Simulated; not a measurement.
## Geometry relaxation of Ge (part 1 of 2)

Ge (P6₃/mmc, 4 atoms in the cell), computed with DFT LDA, scalar-relativistic, plane waves, PAW, no spin polarisation.

The structure derives from a Materials Project entry. Figures and captions count atoms from 1; the log counts them from 0 in places.

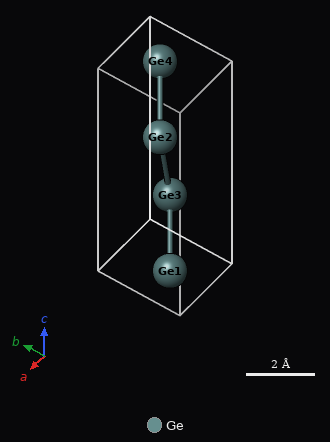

**Figure 1.** The input geometry (ball-and-stick view of the cell of the calculation, seen at an oblique angle; atoms are numbered from 1 in the order of the input). Near neighbours in the crystal (not all of them lie inside the picture): Ge has 4 Ge at 2.45 to 2.47 Å.

The input
```yaml
crystal:
  lattice:
    - [3.9975858431, 0.0, 0.0]
    - [-1.9987929216, 3.462010894, 0.0]
    - [0.0, 0.0, 6.59937795]
  atoms:
    - { symbol: Ge, position: [0.66666667, 0.33333333, 0.06290125] }
    - { symbol: Ge, position: [0.33333333, 0.66666667, 0.56290125] }
    - { symbol: Ge, position: [0.66666667, 0.33333333, 0.43709875] }
    - { symbol: Ge, position: [0.33333333, 0.66666667, 0.93709875] }
basis:
  ecutwfc: 420
kpoints:
  mp_grid: { grid: [12, 12, 6] }
hamiltonian:
  xc: lda
scf:
  occupations: { method: gaussian, width: 0.01 }
output:
  forces: true
  stress: true
  eigenvalues: true
  write_density: true
  write_potential: true
  elf: true
  volumetric_format: npy
relax:
  adjacent_minimum: "off"
  f_tol: 0.005
  max_steps: 80
  cell: { stress_tol: 0.05 }
```

Run on 2 threads of Intel Xeon (Granite Rapids), 12 GiB of memory available, shared host.

Launch command:
```bash
dft run input.yaml --threads 2 --pin off --max-ram 5120MiB --backend cpu --events-out ev --progress --plain --runs-dir out
```

The program's output
```
Engine: dft, x86_64-unknown-linux-gnu
Pseudopotentials: kind: paw
Pseudopotential: Ge, paw, valence charge 14, recommended cutoff 420 eV (normal), Ge.paw
Functional definition: SPW92
  exchange = slater_x
  correlation = pw_c
Crystal: 4 atoms, lattice volume = 91.333 Å³
Basis set: ecut = 420 eV, 1763 PW (Γ)
Bands: 34, of which v1, the nominal top of the filled ones, is band 28 counted from 1 (27 counted from 0)
Symmetry: 24 space group operations
Space group: P63/mmc (ITA 194), of the structure as read, at distance tolerance 4.5e-5 Å
k-points: 76 of 864
Non-local potential: Ge, projectors of the file, l = 0: 2, l = 1: 2, l = 2: 3, l = 3: 1
PAW form: soft (Blöchl's): semilocal exchange-correlation on the pseudo side does not see the compensation charge
PAW frozen core: Ge, regenerated for the run's functional, and the local potential with it (the file was generated under x = pbe(κ = 0.804, μ = 0.2195149727645171), c = pbe(β = 0.06672455060314922))
PAW one-centre angular grid: Ge, 590 points (default); XC on 64 Gauss nodes
Initial density: superposition of atomic densities (neutral atoms: chi_scale 0, normalization atom), corrected by the library's trained network
Initial wavefunctions: pseudopotential atomic-orbital guess
Functional: x = slater, c = lda
SCF iter   1: F=—  HF=-16862.802039 eV  |F-HF|=—  |Δ(HF+E_count)|=         —  Δρ=4.83e-3  dr2=8.73e-3  ethr=1.77e-3  ⟨swp⟩=6.4  Hψ=9552  notcnv=0
preconditioner: auto → LDOS  [insulator: Δε(μ)=0.162 eV  Ē_g=22.583 eV  σ=0.010 eV  W_gap=0.67  n_scr=22 (ndim 8)  ℏωp=29.1 eV  f_vac=0.070  D(μ)=0.74/eV (n_scr^D=2)  ε∞_Penn≈2.7  β→1.0]
SCF iter   2: F=—  HF=-16862.797589 eV  |F-HF|=—  |Δ(HF+E_count)|=   4.45e-3  Δρ=5.91e-4  dr2=3.62e-4  ethr=1.56e-5  ⟨swp⟩=2.0  Hψ=5670  notcnv=0  defer=109
SCF iter   3: F=—  HF=-16862.797402 eV  |F-HF|=—  |Δ(HF+E_count)|=   1.88e-4  Δρ=4.23e-4  dr2=1.16e-4  ethr=6.46e-7  ⟨swp⟩=2.0  Hψ=4950  notcnv=0  defer=109
SCF iter   4: F=—  HF=-16862.797295 eV  |F-HF|=—  |Δ(HF+E_count)|=   1.07e-4  Δρ=6.91e-5  dr2=6.21e-6  ethr=2.07e-7  ⟨swp⟩=2.0  Hψ=4604  notcnv=0  defer=109
SCF iter   5: F=—  HF=-16862.797292 eV  |F-HF|=—  |Δ(HF+E_count)|=   3.09e-6  Δρ=1.70e-5  dr2=1.34e-7  ethr=1.11e-8  ⟨swp⟩=2.1  Hψ=4479  notcnv=0  defer=109
SCF iter   6: F=-16862.797292 eV  HF=-16862.797292 eV  |F-HF|=3.41e-9  |Δ(HF+E_count)|=   1.05e-7  Δρ=2.28e-6  dr2=2.97e-9  ethr=1.79e-10  ⟨swp⟩=11.1  Hψ=18740  notcnv=0
SCF 1 converged in 6 iterations: F = -16862.797292 eV  dr2 = 2.97e-9
  greatest PAW one-centre occupation: 0.998 electrons in one spin orbital (limit 2), on the Ge atom at site 3 (counted from 0), in its partial waves of l = 2
relax step   1: F+E_penalty+E_count = -16862.79729175 eV  Δ(F+E_penalty+E_count) = +0.000e0 eV  max|allowed force component| = 8.299e-3 eV/Å  Δτ_max = 0.0000 Å  P = -1.974 GPa  Ω = 91.333 Å³  (6 SCF iters, dr2 threshold 1.00e-7 eV, accepted)
Crystal: 4 atoms, lattice volume = 89.076 Å³
Basis set: ecut = 420 eV, 1761 PW (Γ)
Initial density: handed on by an earlier stage of this run
Initial wavefunctions: those handed on with the density
iter 1 solved again at ethr=2.84e-6 eV; its pass at ethr=3.10e-3 eV (dr2=1.59e-3 eV) is discarded
SCF iter   1: F=—  HF=-16862.814456 eV  |F-HF|=—  |Δ(HF+E_count)|=         —  Δρ=1.19e-3  dr2=1.58e-3  ethr=2.84e-6  ⟨swp⟩=2.4  Hψ=12687  notcnv=0
preconditioner: auto → LDOS  [insulator: Δε(μ)=0.056 eV  Ē_g=22.694 eV  σ=0.010 eV  W_gap=0.83  n_scr=22 (ndim 8)  ℏωp=29.4 eV  f_vac=0.057  D(μ)=0.49/eV (n_scr^D=2)  ε∞_Penn≈2.7  β→1.0]
SCF iter   2: F=—  HF=-16862.814104 eV  |F-HF|=—  |Δ(HF+E_count)|=   3.52e-4  Δρ=2.43e-4  dr2=8.04e-5  ethr=2.83e-6  ⟨swp⟩=2.0  Hψ=3649  notcnv=0
SCF iter   3: F=—  HF=-16862.814073 eV  |F-HF|=—  |Δ(HF+E_count)|=   3.11e-5  Δρ=9.55e-5  dr2=5.19e-6  ethr=1.44e-7  ⟨swp⟩=2.0  Hψ=4712  notcnv=0
SCF iter   4: F=—  HF=-16862.814067 eV  |F-HF|=—  |Δ(HF+E_count)|=   5.58e-6  Δρ=1.10e-5  dr2=7.65e-8  ethr=7.14e-10  ⟨swp⟩=9.1  Hψ=22015  notcnv=0
SCF iter   5: F=-16862.814067 eV  HF=-16862.814067 eV  |F-HF|=1.31e-8  |Δ(HF+E_count)|=   1.38e-7  Δρ=1.94e-6  dr2=2.49e-9  ethr=1.37e-10  ⟨swp⟩=7.0  Hψ=15472  notcnv=0
SCF 2 converged in 5 iterations: F = -16862.814067 eV  dr2 = 2.49e-9
relax step   2: F+E_penalty+E_count = -16862.81406712 eV  Δ(F+E_penalty+E_count) = -1.678e-2 eV  max|allowed force component| = 4.045e-5 eV/Å  Δτ_max = 0.0007 Å  P = -0.334 GPa  Ω = 89.076 Å³  energy of the carried Pulay correction = +3.737e-4 eV  (5 SCF iters, dr2 threshold 4.00e-7 eV, accepted)
Crystal: 4 atoms, lattice volume = 88.624 Å³
iter 1 solved again at ethr=1.70e-7 eV; its pass at ethr=3.10e-3 eV (dr2=9.49e-5 eV) is discarded
SCF iter   1: F=—  HF=-16862.814600 eV  |F-HF|=—  |Δ(HF+E_count)|=         —  Δρ=2.65e-4  dr2=7.73e-5  ethr=1.70e-7  ⟨swp⟩=2.5  Hψ=12179  notcnv=0
preconditioner: auto → LDOS  [insulator: Δε(μ)=0.093 eV  Ē_g=22.709 eV  σ=0.010 eV  W_gap=0.72  n_scr=22 (ndim 8)  ℏωp=29.5 eV  f_vac=0.058  D(μ)=0.49/eV (n_scr^D=2)  ε∞_Penn≈2.7  β→1.0]
SCF iter   2: F=—  HF=-16862.814582 eV  |F-HF|=—  |Δ(HF+E_count)|=   1.85e-5  Δρ=5.20e-5  dr2=3.24e-6  ethr=1.38e-7  ⟨swp⟩=2.0  Hψ=3192  notcnv=0
SCF iter   3: F=-16862.814580 eV  HF=-16862.814581 eV  |F-HF|=4.10e-7  |Δ(HF+E_count)|=   1.06e-6  Δρ=1.80e-5  dr2=2.63e-7  ethr=5.86e-10  ⟨swp⟩=9.4  Hψ=20558  notcnv=0
SCF 3 converged in 3 iterations: F = -16862.814580 eV  dr2 = 2.63e-7
relax step   3: F+E_penalty+E_count = -16862.81458049 eV  Δ(F+E_penalty+E_count) = -5.134e-4 eV  max|allowed force component| = 4.297e-3 eV/Å  Δτ_max = 0.0008 Å  P = +0.024 GPa  Ω = 88.624 Å³  energy of the carried Pulay correction = +4.497e-4 eV  (3 SCF iters, dr2 threshold 3.28e-7 eV, accepted)
Initial wavefunctions: pseudopotential atomic-orbital guess (no wavefunctions were taken with the density)
iter 1 solved again at ethr=3.13e-7 eV; its pass at ethr=3.10e-3 eV (dr2=1.75e-4 eV) is discarded
SCF iter   1: F=—  HF=-16862.814113 eV  |F-HF|=—  |Δ(HF+E_count)|=         —  Δρ=2.07e-5  dr2=1.98e-7  ethr=3.13e-7  ⟨swp⟩=3.0  Hψ=15437  notcnv=0
preconditioner: auto → LDOS  [insulator: Δε(μ)=0.094 eV  Ē_g=22.709 eV  σ=0.010 eV  W_gap=0.76  n_scr=22 (ndim 8)  ℏωp=29.5 eV  f_vac=0.059  D(μ)=0.51/eV (n_scr^D=2)  ε∞_Penn≈2.7  β→1.0]
SCF iter   2: F=—  HF=-16862.814114 eV  |F-HF|=—  |Δ(HF+E_count)|=   6.73e-7  Δρ=3.48e-5  dr2=6.08e-7  ethr=3.54e-10  ⟨swp⟩=2.1  Hψ=4908  notcnv=0
SCF iter   3: F=—  HF=-16862.814113 eV  |F-HF|=—  |Δ(HF+E_count)|=   9.64e-7  Δρ=2.94e-6  dr2=4.94e-9  ethr=3.54e-10  ⟨swp⟩=2.0  Hψ=4712  notcnv=0
SCF iter   4: F=—  HF=-16862.814113 eV  |F-HF|=—  |Δ(HF+E_count)|=   1.28e-8  Δρ=7.17e-7  dr2=5.43e-10  ethr=8.82e-12  ⟨swp⟩=2.0  Hψ=4712  notcnv=0
SCF iter   5: F=-16862.814113 eV  HF=-16862.814113 eV  |F-HF|=0.00e0  |Δ(HF+E_count)|=  2.22e-10  Δρ=1.12e-7  dr2=5.60e-12  ethr=1.00e-12  ⟨swp⟩=4.0  Hψ=13599  notcnv=0
SCF 4 converged in 5 iterations: F = -16862.814113 eV  dr2 = 5.60e-12
  greatest PAW one-centre occupation: 0.998 electrons in one spin orbital (limit 2), on the Ge atom at site 2 (counted from 0), in its partial waves of l = 2
relax step   4: F+E_penalty+E_count = -16862.81411266 eV  Δ(F+E_penalty+E_count) = +4.678e-4 eV  max|allowed force component| = 4.276e-3 eV/Å  Δτ_max = 0.0000 Å  P = +0.027 GPa  Ω = 88.624 Å³  stress off target by 3.76e-2 GPa  SCF on the basis re-selected at this cell (its energy is not comparable with the rows above)  (5 SCF iters)
```

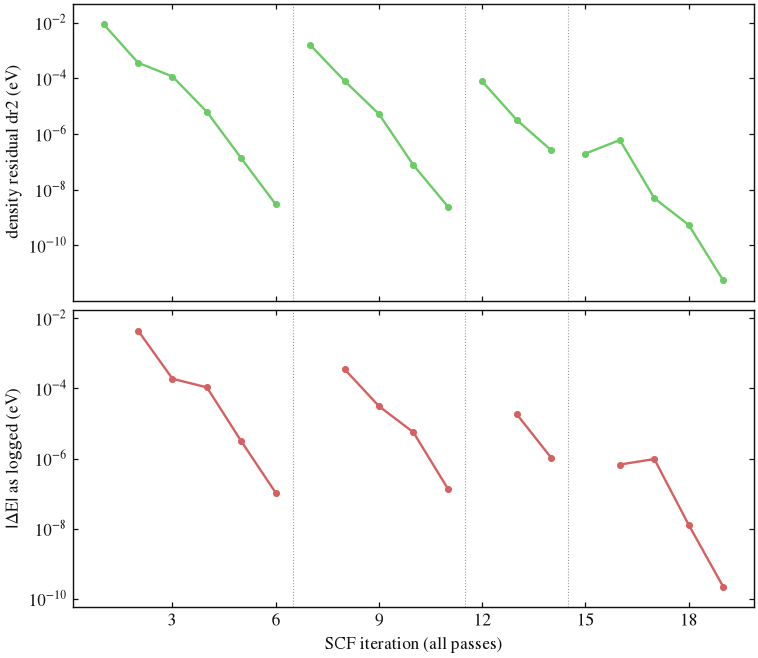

**Figure 2.** Convergence of the self-consistent field: density residual dr2 and size of the energy change against the SCF iteration. The dotted lines part the SCF passes of the relaxation: geometry steps, rejected trials and re-solves on a re-selected basis. The passes take 6, 5, 3 and 5 iterations.

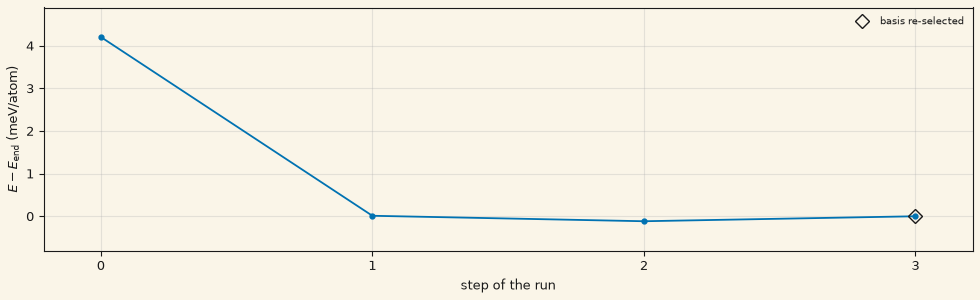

**Figure 3.** Progress of the relaxation, step by step (the first geometry is step 0 here and step 1 in the log).

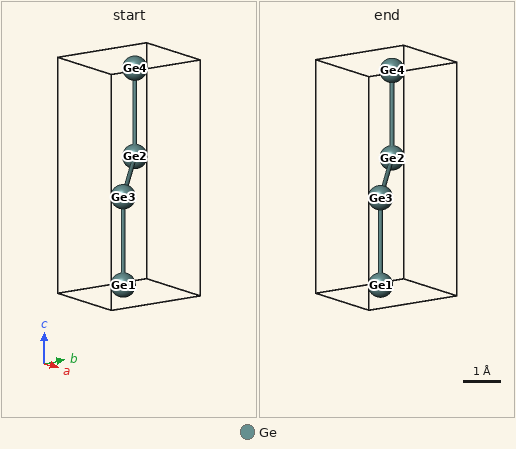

**Figure 4.** Before (left) and after (right) the relaxation, at one scale (ball-and-stick view of the cell of the calculation, seen slightly off an axis). The energy falls by 4.3 meV per atom in 2 geometry steps. Largest force component: 0.0083 eV/Å at the start, 0.0043 eV/Å at the end. Pressure: −1.97 GPa at the start and 0.03 GPa at the end. No atom moves by more than 0.005 Å relative to the cell. The drawn cell changes as follows: a = b 3.998 → 3.958 Å (−1.0 %), c 6.599 → 6.533 Å (−1.0 %); the volume changes by −3.0 %. Distances before and after: Ge1–Ge3 2.469 → 2.444 Å, Ge1–Ge4 2.453 → 2.428 Å. The space group stays P6_3/mmc (No. 194). A last SCF at the same geometry on a re-selected plane-wave basis shifts the energy by +0.1 meV per atom. (Atoms are counted from 1 in the order of the input.)

```
basis re-selected at this cell: Δ(F+E_penalty+E_count) = +4.678e-4 eV, ΔP = +0.003 GPa vs the last step (what re-selecting the basis moved, of the pressure what is left beyond the Pulay correction that the steps carried, after the strain that the cell walked since its last selection, with what the two solves' SCF thresholds leave and, on support functions, any second-order correction that the steps lacked; it is no measure of the basis error at this ecutwfc). This SCF's stress stands 3.76e-2 GPa from its target on what of the cell is left free (relax.cell.stress_tol is 5.00e-2 GPa) and its largest allowed force component is 4.28e-3 eV/Å (relax.f_tol is 5.00e-3 eV/Å): within both
SCF converged after 5 iterations
Free energy (F): -16862.814113 eV
Harris-Foulkes:  -16862.814113 eV  (|F-HF|=0.00e0)
Internal energy: -16862.814087 eV  (E = F + TS)
E sigma→0 (E₀):  -16862.814100 eV
Entropy (-TS):   -0.000026 eV (-0.006 meV/atom)
Fermi energy:    8.566812 eV
```

Timing: the LDA cell relaxation behind this (4 atoms in its input) took 12 s of wall time on 2 threads of Intel Xeon 6975P-C (Granite Rapids). The machine was shared with other jobs. The program was a development build.
